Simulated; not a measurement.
**Energy of P along a strain of the cell**

System: P (Pmna, 4 atoms in the cell).
Method: DFT PBE, scalar-relativistic, plane waves, PAW, no spin polarisation.

The 9 runs differ only in the geometry, by a strain of the cell at fixed fractional positions. Against run 5, the strain is εzz = η. The structure derives from a Materials Project entry.

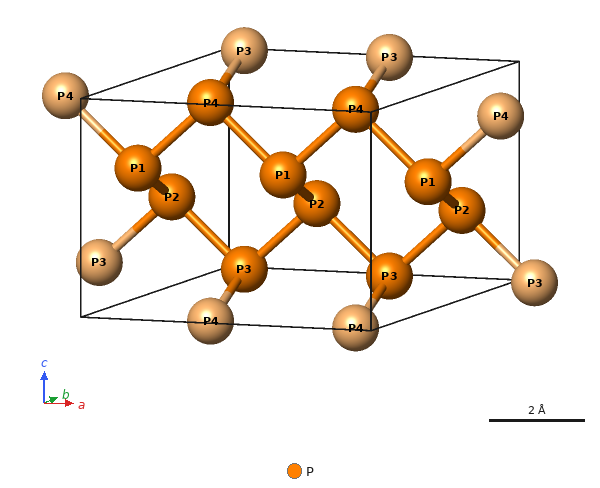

Figure 1. The structure of run 5 (ball-and-stick view of the 2 × 1 repeat of the cell, with the vacuum cut short, seen slightly off an axis; neighbours outside the cell are drawn fainter; atoms are numbered from 1 in the order of the input).

### Input of run 5
```yaml
crystal:
  lattice:
    - [3.28372772, 0.0, 0.0]
    - [0.0, 34.85703099, 0.0]
    - [0.0, 0.0, 4.6784055571]
  atoms:
    - { symbol: P, position: [0.0, 0.97026143, 0.59215072] }
    - { symbol: P, position: [0.0, 0.02973857, 0.40784928] }
    - { symbol: P, position: [0.5, 0.02973857, 0.09215072] }
    - { symbol: P, position: [0.5, 0.97026143, 0.90784928] }
basis:
  ecutwfc: 250.0
kpoints:
  mp_grid: { grid: [8, 1, 6] }
hamiltonian:
  xc: pbe
scf:
  occupations: { method: gaussian, width: 0.05 }
output:
  forces: true
  stress: true
  eigenvalues: true
```

Command:
```bash
dft run input.yaml --threads 1 --pin off --max-ram 2560MiB --backend cpu --events-out ev --progress --plain --runs-dir out
```

Run 2 differs from it as follows:
```diff
-    - [0.0, 0.0, 4.6784055571]
+    - [0.0, 0.0, 4.4931221687]
```

### Results, with one run withheld

| run | strain parameter η (%) | free energy per atom, from the lowest run given (meV) | pressure (GPa) | gap on the mesh (eV) |
| --- | --- | --- | --- | --- |
| 1 | −4.9505 | 26.29 | 0.79 | 0.71 |
| 2 | −3.9604 | ? | ? | ? |
| 3 | −2.9703 | 10.30 | 0.51 | 0.82 |
| 4 | −1.9802 | 5.15 | 0.38 | 0.88 |
| 5 | 0.0000 | 0.00 | 0.15 | 0.99 |
| 6 | 0.9901 | 0.36 | 0.04 | 1.05 |
| 7 | 1.9802 | 2.02 | −0.07 | 1.11 |
| 8 | 2.4752 | 3.28 | −0.12 | 1.14 |
| 9 | 2.9703 | 4.99 | −0.17 | 1.17 |

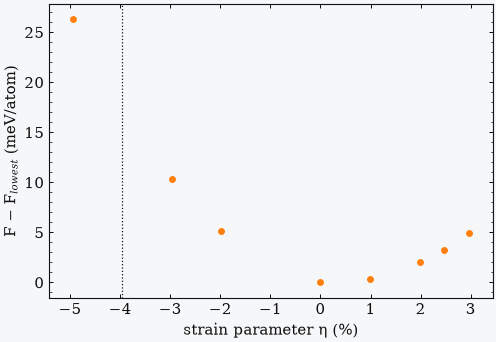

Figure 2. Free energy per atom of the runs given; the dotted line marks run 2.

Estimate the energy of run 2 from the others.

A cubic polynomial in the coordinate, fitted to the 8 runs given, misses them by at most 0.20 meV per atom. With x = η + 0.1856, it reads F = 0.36617 − 1.0716 x + 0.85274 x² − 0.013635 x³ (meV per atom). At run 2 it gives 17.30 meV per atom, and the run itself gives 17.17. The fit has its minimum at η = 0.4525 %. The gap on the mesh goes, without turning, from 0.71 eV in run 1 to 1.17 eV in run 9; run 2 has 0.76 eV. These are gaps of this functional on this mesh, which can miss the band edges; they aren't the measured gap.

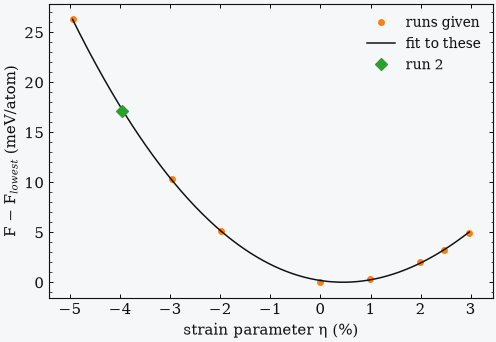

Figure 3. The fit and the withheld run.

### Output, shortened to warnings, some set-up lines, iterations and results (run 2)
```
Warning: basis.ecutwfc = 250 eV is below the records' recommended 420 eV, and the density's cutoff is lower with it unless basis.ecutrho_ratio is high enough to keep the records' density cutoff: compare with a run at a higher cutoff
Basis set: ecut = 250 eV, 4603 PW (Γ), exchange–correlation on 36×360×48 points (8 copies of the dense FFT grid, shifted against one another)
Symmetry: 8 space group operations
k-points: 20 of 48
Initial density: superposition of atomic densities (neutral atoms: chi_scale 0, normalization atom), corrected by the library's trained network
[...]
SCF iter   1: F=—  HF=-3021.877495 eV  |F-HF|=—  |Δ(HF+E_count)|=         —  Δρ=2.06e-3  dr2=1.52e-2  ethr=1.77e-3  ⟨swp⟩=10.4  Hψ=2483  notcnv=0
SCF iter   2: F=—  HF=-3021.878802 eV  |F-HF|=—  |Δ(HF+E_count)|=   1.31e-3  Δρ=9.73e-4  dr2=1.73e-3  ethr=7.61e-5  ⟨swp⟩=2.8  Hψ=677  notcnv=0
SCF iter   3: F=—  HF=-3021.880265 eV  |F-HF|=—  |Δ(HF+E_count)|=   1.46e-3  Δρ=3.00e-4  dr2=2.37e-4  ethr=8.65e-6  ⟨swp⟩=2.5  Hψ=470  notcnv=0
SCF iter   4: F=—  HF=-3021.880442 eV  |F-HF|=—  |Δ(HF+E_count)|=   1.77e-4  Δρ=7.45e-5  dr2=1.59e-5  ethr=1.19e-6  ⟨swp⟩=2.1  Hψ=439  notcnv=0
SCF iter   5: F=—  HF=-3021.880662 eV  |F-HF|=—  |Δ(HF+E_count)|=   2.20e-4  Δρ=1.22e-5  dr2=5.03e-7  ethr=7.95e-8  ⟨swp⟩=2.4  Hψ=514  notcnv=0
SCF iter   6: F=-3021.880662 eV  HF=-3021.880662 eV  |F-HF|=7.09e-9  |Δ(HF+E_count)|=   3.45e-7  Δρ=1.48e-6  dr2=8.51e-9  ethr=5.00e-10  ⟨swp⟩=8.3  Hψ=1642  notcnv=0
SCF 1 converged in 6 iterations: F = -3021.880662 eV  dr2 = 8.51e-9
SCF converged after 6 iterations
Free energy (F): -3021.880662 eV
Harris-Foulkes:  -3021.880662 eV  (|F-HF|=7.09e-9)
Internal energy: -3021.880662 eV  (E = F + TS)
E sigma→0 (E₀):  -3021.880662 eV
Fermi energy:    -2.757074 eV
--- Per-component energies (eV) ---
  E_band       = -190.828206
  E_kinetic    = 281.722731
  E_local      = -11363.307113  (includes V_loc(G=0)·N_el)
  E_nonlocal   = 136.511767
  E_hartree    = 5513.705356
  E_xc         = -245.785949
  E_vxc        = -242.692792  (∫ρ·V_xc dr)
  E_paw        = -2277.725425  (= ΣΔE_a)
  E_vpaw       = -30.470426  (= ΣTr[D̂ρ^β])
  E_aug_tail   = 0.000133  (compensation charges beyond the density's cutoff)
  E_ewald      = 4932.997839
  E_smearing   = -0.000000  (= −TS)
  E_closure    = 0.000000  (closes the sum)
  Σ components = -3021.880662   (vs F -3021.880662, Δ=0.00e0)
--- Forces (eV/Å), atoms counted from 1 ---
  atom   1  P     -0.00000000    -0.24741015    -0.71978674
  atom   2  P      0.00000000     0.24741015     0.71978674
  atom   3  P     -0.00000000     0.24741015    -0.71978674
  atom   4  P      0.00000000    -0.24741015     0.71978674
  max |Σ_I F_I| component: 5.55e-17 eV/Å
--- Stress (GPa, compression-positive) ---
        0.662675      -0.000000      -0.000000
       -0.000000       0.320375       0.000000
       -0.000000       0.000000       0.956671
  P = ⅓ Tr σ = 0.6466 GPa (6.466 kbar)
```

Warnings of the run: the cutoff is below the recommended one.

Time and hardware: 9 timed runs behind this (PBE single point; inputs of 4 atoms) took 1.3 to 1.4 s of wall time each (median 1.3 s), on one thread of AMD EPYC 9R45 (Zen 5). The hosts were shared with other jobs. The program was a development build.
